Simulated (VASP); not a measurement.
# Quasiparticle energies of MoSe2 in VASP

How does the gap of MoSe2 change from the starting functional to GW? The cell has space group P6_3/mmc. The start is a cell from a database of measured crystal structures.

Calculated with VASP 6.6.1; PBE, no spin polarisation; plane waves and PAW (Mo_sv_GW, Se_GW), in the first sound run; inputs show where later runs differ.

The experiments to compare with:

For MoSe2, 2H (commercial single crystal, 300 K), “Raman Scattering with infrared excitation resonant with MoSe2 indirect band gap” (2022, arxiv:2208.02505) gives, by FTIR transmission, Tauc procedure: band gap (indirect gap from Tauc analysis of absorbance) 1.16 ± 0.02 eV [Tauc extrapolation of absorbance; indirect phonon-assisted edge, differs from the PL …].

The database entry behind the starting cell has ideal inner coordinates that were not refined, so it need not match the best structure at ambient conditions.

## (1) The starting structure

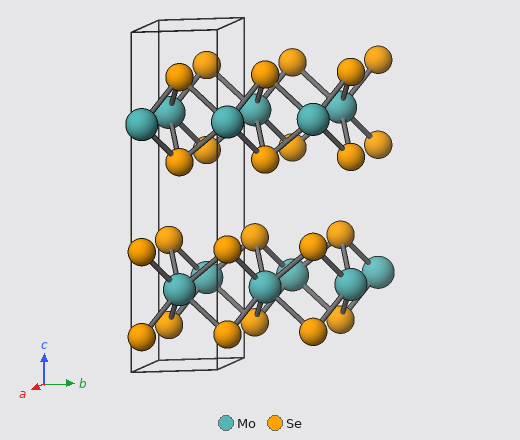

The cell as given, slightly off an axis (molybdenum teal, selenium orange). 2×3×1 cells are drawn.

## (2) Ground state

The orbitals come from a self-consistent PBE run with a tight EDIFF and a narrow smearing. KPOINTS_OPT adds the bands along a path, which shows whether the mesh holds the band edges.

Contents of INCAR:

```
SYSTEM = MoSe2
PREC = Accurate
ENCUT = 370
EDIFF = 1E-08
NELM = 100
ISMEAR = 0
SIGMA = 0.01
LREAL = .FALSE.
ALGO = Normal
GGA = PE
NBANDS = 32
LASPH = .TRUE.
LORBIT = 11
LWAVE = .TRUE.
LCHARG = .FALSE.
KPAR = 4
```

Contents of POSCAR:

```
MoSe2
1.0
    3.2880000000      0.0000000000      0.0000000000
   -1.6440000000      2.8474915276      0.0000000000
    0.0000000000      0.0000000000     12.9000000000
Mo Se
2 4
Direct
    0.3333333333      0.6666666667      0.2500000000
    0.6666666667      0.3333333333      0.7500000000
    0.3333333333      0.6666666667      0.6250000000
    0.6666666667      0.3333333333      0.1250000000
    0.3333333333      0.6666666667      0.8750000000
    0.6666666667      0.3333333333      0.3750000000
```

Contents of KPOINTS:

```
Automatic mesh
0
Gamma
6 6 1
0 0 0
```

Contents of KPOINTS_OPT:

```
Line mode
12
Line-mode
Reciprocal
  0.00000000   0.00000000   0.00000000 GAMMA
  0.50000000   0.00000000   0.00000000 M

  0.50000000   0.00000000   0.00000000 M
  0.33333333   0.33333333   0.00000000 K

  0.33333333   0.33333333   0.00000000 K
  0.00000000   0.00000000   0.00000000 GAMMA

  0.00000000   0.00000000   0.00000000 GAMMA
  0.00000000   0.00000000   0.50000000 A

  0.00000000   0.00000000   0.50000000 A
  0.50000000   0.00000000   0.50000000 L

  0.50000000   0.00000000   0.50000000 L
  0.33333333   0.33333333   0.50000000 H

  0.33333333   0.33333333   0.50000000 H
  0.00000000   0.00000000   0.50000000 A

  0.50000000   0.00000000   0.50000000 L
  0.50000000   0.00000000   0.00000000 M

  0.33333333   0.33333333   0.00000000 K
  0.33333333   0.33333333   0.50000000 H
```

The projector-augmented-wave data sets are Mo_sv_GW and Se_GW (PBE family, release 64).

On the command line:

```sh
mpirun -np 8 vasp_std
```

The program printed:

```text
[banner, memory and clock lines left out]
running    8 mpi-ranks, on    1 nodes
 distrk:  each k-point on    2 cores,    4 groups
 distr:  one band on    1 cores,    2 groups

 POSCAR found type information on POSCAR MoSe
 POSCAR found :  2 types and       6 ions
|                                                                             |
|           W    W    AA    RRRRR   N    N  II  N    N   GGGG   !!!           |
|           W    W   A  A   R    R  NN   N  II  NN   N  G    G  !!!           |
|           W    W  A    A  R    R  N N  N  II  N N  N  G       !!!           |
|           W WW W  AAAAAA  RRRRR   N  N N  II  N  N N  G  GGG   !            |
|           WW  WW  A    A  R   R   N   NN  II  N   NN  G    G                |
|           W    W  A    A  R    R  N    N  II  N    N   GGGG   !!!           |
|                                                                             |
|     For optimal performance we recommend to set                             |
|       NCORE = 2 up to number-of-cores-per-socket                            |
|     NCORE specifies how many cores store one orbital (NPAR=cpu/NCORE).      |
|     This setting can greatly improve the performance of VASP for DFT.       |
|     The default, NCORE=1 might be grossly inefficient on modern             |
|     multi-core architectures or massively parallel machines. Do your        |
|     Unfortunately you need to use the default for GW and RPA                |
|     calculations (for HF NCORE is supported but not extensively tested      |
|     yet).                                                                   |
|                                                                             |

 LDA part: xc-table for (Slater+PW92), standard interpolation
 POSCAR, INCAR and KPOINTS ok, starting setup
 FFT: planning ... GRIDC
 FFT: planning ... GRID_SOFT
 FFT: planning ... GRID
 WAVECAR not read
 entering main loop
       N       E                     dE             d eps       ncg     rms          rms(c)
DAV:   1     0.385347838641E+03    0.38535E+03   -0.23996E+04   520   0.120E+03
DAV:   2    -0.104019083442E+02   -0.39575E+03   -0.38753E+03   672   0.499E+02
DAV:   3    -0.450393435996E+02   -0.34637E+02   -0.34343E+02   632   0.131E+02
DAV:   4    -0.465941949603E+02   -0.15549E+01   -0.15498E+01   688   0.311E+01
DAV:   5    -0.466715544157E+02   -0.77359E-01   -0.77237E-01   704   0.593E+00    0.134E+01
DAV:   6    -0.427330981418E+02    0.39385E+01   -0.42429E+01   776   0.430E+01    0.689E+00
DAV:   7    -0.413071278414E+02    0.14260E+01   -0.98604E+00   800   0.212E+01    0.358E+00
DAV:   8    -0.412552164813E+02    0.51911E-01   -0.65659E-01   632   0.495E+00    0.748E-01
DAV:   9    -0.412603659737E+02   -0.51495E-02   -0.65545E-02   728   0.138E+00    0.349E-01
DAV:  10    -0.412592159216E+02    0.11501E-02   -0.94386E-03   784   0.854E-01    0.110E-01
DAV:  11    -0.412591730903E+02    0.42831E-04   -0.10467E-03   744   0.240E-01    0.381E-02
DAV:  12    -0.412591808518E+02   -0.77615E-05   -0.22155E-04   624   0.744E-02    0.120E-02
DAV:  13    -0.412591870117E+02   -0.61598E-05   -0.70597E-05   776   0.437E-02    0.100E-02
DAV:  14    -0.412591860658E+02    0.94588E-06   -0.12617E-05   736   0.247E-02    0.176E-03
DAV:  15    -0.412591864502E+02   -0.38442E-06   -0.12904E-06   600   0.565E-03    0.639E-04
DAV:  16    -0.412591864838E+02   -0.33629E-07   -0.21218E-07   632   0.242E-03    0.348E-04
DAV:  17    -0.412591865366E+02   -0.52757E-07   -0.24909E-08   480   0.113E-03    0.182E-04
DAV:  18    -0.412591865103E+02    0.26324E-07   -0.32240E-09   384   0.449E-04    0.525E-05
DAV:  19    -0.412591865240E+02   -0.13706E-07   -0.10963E-09   392   0.338E-04    0.159E-05
DAV:  20    -0.412591865276E+02   -0.36525E-08   -0.66993E-10   384   0.211E-04
   1 F= -.41259187E+02 E0= -.41259187E+02  d E =0.000000E+00
 Start KPOINTS_OPT (optional k-point list driver)
k-point batch [1-7\108]
       N       E                     dE             ncg
DAV:   1    -0.332963140508E+03   -0.26689E+04      528
DAV:   2    -0.336572142994E+04   -0.30328E+04      656
DAV:   3    -0.363693362550E+04   -0.27121E+03      624
DAV:   4    -0.365229529369E+04   -0.15362E+02      728
DAV:   5    -0.365297619852E+04   -0.68090E+00      688
DAV:   6    -0.365303842637E+04   -0.62228E-01      816
DAV:   7    -0.365304372291E+04   -0.52965E-02      664
DAV:   8    -0.365304461190E+04   -0.88899E-03      808
DAV:   9    -0.365304470937E+04   -0.97471E-04      640
DAV:  10    -0.365304471972E+04   -0.10356E-04      656
DAV:  11    -0.365304472090E+04   -0.11794E-05      480
DAV:  12    -0.365304472105E+04   -0.14515E-06      408
DAV:  13    -0.365304472107E+04   -0.18342E-07      392
DAV:  14    -0.365304472107E+04   -0.33579E-08      392
[...]
k-point batch [106-108\108]
       N       E                     dE             ncg
DAV:   1     0.675541087097E+04   -0.57681E+04      240
DAV:   2     0.569991761222E+04   -0.10555E+04      304
DAV:   3     0.562029048775E+04   -0.79627E+02      264
DAV:   4     0.561646329183E+04   -0.38272E+01      312
DAV:   5     0.561631589201E+04   -0.14740E+00      320
DAV:   6     0.561630927423E+04   -0.66178E-02      304
DAV:   7     0.561630877287E+04   -0.50136E-03      296
DAV:   8     0.561630872368E+04   -0.49194E-04      312
DAV:   9     0.561630872029E+04   -0.33854E-05      256
DAV:  10     0.561630872001E+04   -0.28723E-06      240
DAV:  11     0.561630871999E+04   -0.19294E-07      152
DAV:  12     0.561630871999E+04   -0.23683E-08      168
 writing wavefunctions
```

The job ended after 27 s (8 MPI ranks of AMD EPYC 9R45, shared host; peak memory 1.5 GiB).

The logs omit lines about the potential files and the build; timing stands in the text.

OUTCAR, selected parts (step 2):

```text
ion  position               nearest neighbor table
   1  0.333  0.667  0.250-   4 2.49   6 2.49   4 2.49   6 2.49   4 2.49   6 2.49
   2  0.667  0.333  0.750-   3 2.49   5 2.49   3 2.49   5 2.49   3 2.49   5 2.49
   3  0.333  0.667  0.625-   2 2.49   2 2.49   2 2.49
   4  0.667  0.333  0.125-   1 2.49   1 2.49   1 2.49
   5  0.333  0.667  0.875-   2 2.49   2 2.49   2 2.49
   6  0.667  0.333  0.375-   1 2.49   1 2.49   1 2.49

  LATTYP: Found a hexagonal cell.
 ALAT       =     3.2880000000
 C/A-ratio  =     3.9233576642

 Subroutine GETGRP returns: Found 24 space group operations
 (whereof 12 operations were pure point group operations)

The static configuration has the point symmetry D_3d.
 The point group associated with its full space group is D_6h.

 Found      7 irreducible k-points:

   k-points           NKPTS =      7   k-points in BZ     NKDIM =      7   number of bands    NBANDS=     32

   dimension x,y,z NGX =    24 NGY =   24 NGZ =   84
   dimension x,y,z NGXF=    48 NGYF=   48 NGZF=  168

   ENCUT  =  370.0 eV  27.19 Ry    5.21 a.u.   5.16  5.16 20.23*2*pi/ulx,y,z

   NELECT =      52.0000    total number of electrons

 k-points in reciprocal lattice and weights: Automatic mesh
   0.00000000  0.00000000  0.00000000       0.028
   0.16666667  0.00000000  0.00000000       0.167
   0.33333333  0.00000000  0.00000000       0.167
   0.50000000 -0.00000000  0.00000000       0.083
   0.16666667  0.16666667  0.00000000       0.167
   0.33333333  0.16666667  0.00000000       0.333
   0.33333333  0.33333333  0.00000000       0.056

 average (electrostatic) potential at core
       1-100.6171       2-100.6171       3 -52.0799       4 -52.0799       5 -52.0799
       6 -52.0799

 E-fermi :   6.7616

 k-point     1 :       0.0000    0.0000    0.0000
  band No.  band energies     occupation
    ...
     22       4.7126      2.00000
     23       4.7126      2.00000
     24       5.4633      2.00000
     25       5.6723      2.00000
     26       6.5498      2.00000
     27       8.9553      0.00000
     28       8.9555      0.00000
     29       9.0060      0.00000
     30       9.0076      0.00000
     31       9.2580      0.00000
    ...

 k-point     2 :       0.1667    0.0000    0.0000
  band No.  band energies     occupation
    ...
     22       4.1791      2.00000
     23       4.7408      2.00000
     24       5.4331      2.00000
     25       5.7082      2.00000
     26       5.8653      2.00000
     27       8.1456      0.00000
     28       8.3995      0.00000
     29       8.6891      0.00000
     30       8.7286      0.00000
     31       8.7581      0.00000
    ...

 k-point     3 :       0.3333    0.0000    0.0000
  band No.  band energies     occupation
    ...
     22       4.7630      2.00000
     23       4.7647      2.00000
     24       4.8748      2.00000
     25       4.8748      2.00000
     26       5.0921      2.00000
     27       7.8235      0.00000
     28       8.0236      0.00000
     29       8.1848      0.00000
     30       8.5479      0.00000
     31       8.8560      0.00000
    ...

  Total        4.6670851      4.6670851      9.1742107      0.0000000     -0.0000000      0.0000000
  in kB       61.9116452     61.9116452    121.7013323      0.0000000     -0.0000000      0.0000000
  external PRESSURE =      81.8415409 kB  Pullay stress =       0.0000000 kB

  energy-cutoff  :      370.00
  volume of cell :      120.78
      direct lattice vectors                 reciprocal lattice vectors
     3.288000000  0.000000000  0.000000000     0.304136253  0.175593148  0.000000000
    -1.644000000  2.847491528  0.000000000     0.000000000  0.351186295  0.000000000
     0.000000000  0.000000000 12.900000000     0.000000000  0.000000000  0.077519380

 POSITION                                       TOTAL-FORCE (eV/Angst)
 -----------------------------------------------------------------------------------
     -0.00000      1.89833      3.22500         0.000000     -0.000000      0.000000
      1.64400      0.94916      9.67500         0.000000      0.000000      0.000000
     -0.00000      1.89833      8.06250        -0.000000     -0.000000     -1.123775
      1.64400      0.94916      1.61250        -0.000000     -0.000000     -1.123775
     -0.00000      1.89833     11.28750        -0.000000      0.000000      1.123775
      1.64400      0.94916      4.83750        -0.000000     -0.000000      1.123775
 -----------------------------------------------------------------------------------
    total drift:                               -0.000000      0.000000     -0.000000

  FREE ENERGIE OF THE ION-ELECTRON SYSTEM (eV)
  ---------------------------------------------------
  free  energy   TOTEN  =       -41.2591865276 eV

  energy  without entropy=      -41.2591865276  energy(sigma->0) =      -41.25918653

 total charge
# of ion       s       p       d       f       tot
--------------------------------------------------
    1        2.105   6.030   3.117   0.023  11.275
    2        2.105   6.030   3.117   0.023  11.275
    3        1.469   2.317   0.071   0.000   3.856
    4        1.469   2.317   0.071   0.000   3.856
    5        1.469   2.317   0.071   0.000   3.856
    6        1.469   2.317   0.071   0.000   3.856
--------------------------------------------------
tot         10.084  21.327   6.517   0.047  37.975

[... 3 further parts left out ...]
```

This step gave:

```
free energy (TOTEN)               : -41.26 eV
Fermi energy                      : 6.762 eV
pressure                          : 8.184 GPa
least gap on mesh and path        : 0.8491 eV
least direct gap on mesh and path : 1.375 eV
```

The highest empty bands on the path are converged less tightly, to about 0.1 eV. Electronic bands along the path, in eV, zero at the valence-band top; v1 is the highest filled band, c1 the lowest empty one:

| point | v4 | v3 | v2 | v1 | c1 | c2 | c3 | c4 |
| --- | --- | --- | --- | --- | --- | --- | --- | --- |
| Γ | -1.84 | -1.09 | -0.88 | 0.00 | 2.41 | 2.41 | 2.46 | 2.46 |
| M | -1.41 | -1.33 | -1.22 | -1.21 | 1.36 | 1.41 | 1.73 | 1.99 |
| K | -2.46 | -2.46 | -0.67 | -0.49 | 0.88 | 0.88 | 1.76 | 2.67 |
| Γ | -1.84 | -1.09 | -0.88 | 0.00 | 2.41 | 2.41 | 2.46 | 2.46 |
| A | -1.86 | -1.86 | -0.20 | -0.20 | 2.42 | 2.42 | 2.43 | 2.46 |
| L | -1.31 | -1.31 | -1.26 | -1.26 | 1.38 | 1.38 | 1.87 | 1.87 |
| H | -2.60 | -2.60 | -0.59 | -0.59 | 0.88 | 0.88 | 2.21 | 2.21 |
| A | -1.86 | -1.86 | -0.20 | -0.20 | 2.42 | 2.42 | 2.43 | 2.47 |
| jump to L | -1.31 | -1.31 | -1.26 | -1.26 | 1.38 | 1.38 | 1.87 | 1.87 |
| M | -1.41 | -1.33 | -1.22 | -1.21 | 1.36 | 1.41 | 1.73 | 1.99 |
| jump to K | -2.46 | -2.46 | -0.67 | -0.49 | 0.88 | 0.88 | 1.76 | 2.67 |
| H | -2.60 | -2.60 | -0.59 | -0.59 | 0.88 | 0.88 | 2.21 | 2.21 |

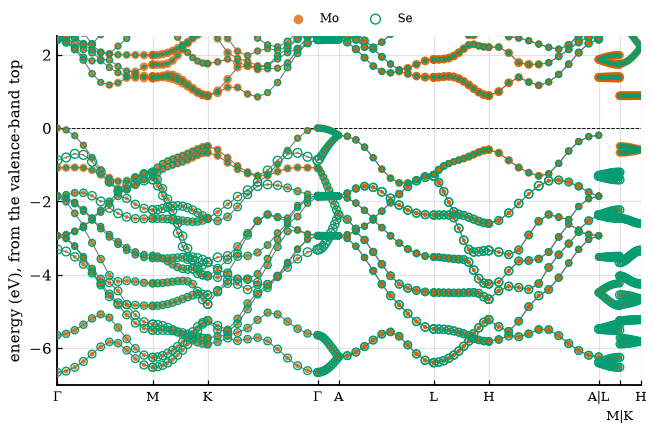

Electronic bands along the path; dots are coloured as in the legend, and their area grows with the weight.

The cell has a gap of 0.849 eV on mesh and path and a pressure of +8.2 GPa, which holds the misfit of the given cell and coordinates with this functional, and any error of cutoff, mesh and data sets. Spin-orbit coupling is left out, which can shift or reorder these edges. Forces of up to 1.1 eV/Å remain in these settings.

## (3) Empty bands

ALGO = Exact makes the empty bands from the converged ground state in one step. LOPTICS writes the k-derivatives of the orbitals (WAVEDER), which give the long-wavelength limit of the screening.

Contents of INCAR:

```
SYSTEM = MoSe2
PREC = Accurate
ENCUT = 370
ISMEAR = 0
SIGMA = 0.01
LREAL = .FALSE.
GGA = PE
NBANDS = 200
LASPH = .TRUE.
ALGO = Exact
NELM = 1
LWAVE = .TRUE.
LCHARG = .FALSE.
LOPTICS = .TRUE.
NEDOS = 1000
CSHIFT = 0.1
```

POSCAR is that of step 2.

KPOINTS is that of step 2.

On the command line:

```sh
mpirun -np 8 vasp_std
```

The program printed:

```text
[banner, memory and clock lines left out]
running    8 mpi-ranks, on    1 nodes
 distrk:  each k-point on    8 cores,    1 groups
 distr:  one band on    1 cores,    8 groups

 POSCAR found type information on POSCAR MoSe
 POSCAR found :  2 types and       6 ions
 [... a notice as in an earlier step ...]

 LDA part: xc-table for (Slater+PW92), standard interpolation
 found WAVECAR, reading the header
  number of bands has changed, file:    32 present:   200
  trying to continue reading WAVECAR, but it might fail
 POSCAR, INCAR and KPOINTS ok, starting setup
 FFT: planning ... GRIDC
 FFT: planning ... GRID_SOFT
 FFT: planning ... GRID
 reading WAVECAR
 random initialization beyond band           32
 the WAVECAR file was read successfully
 initial charge from wavefunction
 entering main loop
       N       E                     dE             d eps       ncg     rms          rms(c)
DIA:   1    -0.412591865283E+02   -0.41259E+02    0.00000E+00     0   0.000E+00
   1 F= -.41259187E+02 E0= -.41259187E+02  d E =-.637039E-21
 writing wavefunctions
 optical routines
 imaginary and real dielectric function
 recalculating local potential from charge density
 direction            1
 direction            2
 direction            3
```

Wall time 13 s (8 MPI ranks); peak memory 1.9 GiB.

OUTCAR, selected parts (step 3):

```text
 Found      7 irreducible k-points:

   k-points           NKPTS =      7   k-points in BZ     NKDIM =      7   number of bands    NBANDS=    200

   NELECT =      52.0000    total number of electrons

 E-fermi :   6.6131

 k-point     1 :       0.0000    0.0000    0.0000
  band No.  band energies     occupation
    ...
     22       4.7126      2.00000
     23       4.7126      2.00000
     24       5.4633      2.00000
     25       5.6723      2.00000
     26       6.5498      2.00000
     27       8.9552      0.00000
     28       8.9552      0.00000
     29       9.0060      0.00000
     30       9.0060      0.00000
     31       9.2453      0.00000
    ...

  Total        4.6669578      4.6669578      9.1738927      0.0000000      0.0000000      0.0000000
  in kB       61.9099560     61.9099560    121.6971137      0.0000000      0.0000000      0.0000000
  external PRESSURE =      81.8390086 kB  Pullay stress =       0.0000000 kB

 POSITION                                       TOTAL-FORCE (eV/Angst)
 -----------------------------------------------------------------------------------
     -0.00000      1.89833      3.22500         0.000000     -0.000000     -0.000000
      1.64400      0.94916      9.67500        -0.000000      0.000000     -0.000000
     -0.00000      1.89833      8.06250         0.000000     -0.000000     -1.123786
      1.64400      0.94916      1.61250         0.000000      0.000000     -1.123786
     -0.00000      1.89833     11.28750         0.000000     -0.000000      1.123786
      1.64400      0.94916      4.83750         0.000000      0.000000      1.123786
 -----------------------------------------------------------------------------------
    total drift:                               -0.000000      0.000000     -0.000000

  FREE ENERGIE OF THE ION-ELECTRON SYSTEM (eV)
  ---------------------------------------------------
  free  energy   TOTEN  =       -41.2591865283 eV

  energy  without entropy=      -41.2591865283  energy(sigma->0) =      -41.25918653

 plasma frequency squared (from intraband transitions) (eV^2)
  --------------------------------------------------------------------------------------
       0.000      -0.000       0.000
       0.000       0.000       0.000
       0.000      -0.000       0.000

[... 13 parts as in an earlier step ...]

[... 1 further part left out ...]
```

WAVECAR now holds 200 bands for 52 electrons. Its independent-particle dielectric tensor has xx, yy, zz = 18.0, 18.0, 11.7 on this mesh, which isn't tested for convergence in mesh or bands and lacks local fields.

[end of part 1 of 3]

[Lines on the potential files, build, host, timing and source positions are cut from VASP's logs without a mark.]

[Logs are printed without paths, hosts, clocks, repeated set-up lines and the standing remarks that a program may print on its own settings, such as how far it seeks lower states.]

[Hosts, paths, dates, database ids (printed as entryN), source tags and the programs' standing remarks are cut or masked in the printed files.]

[Pressures printed for these runs are not shown converged in the cutoff: they can be off by several GPa and have the wrong sign.]

[In band tables of VASP the shares of atoms and orbitals are scaled to a sum of 1 inside the atoms' spheres.]
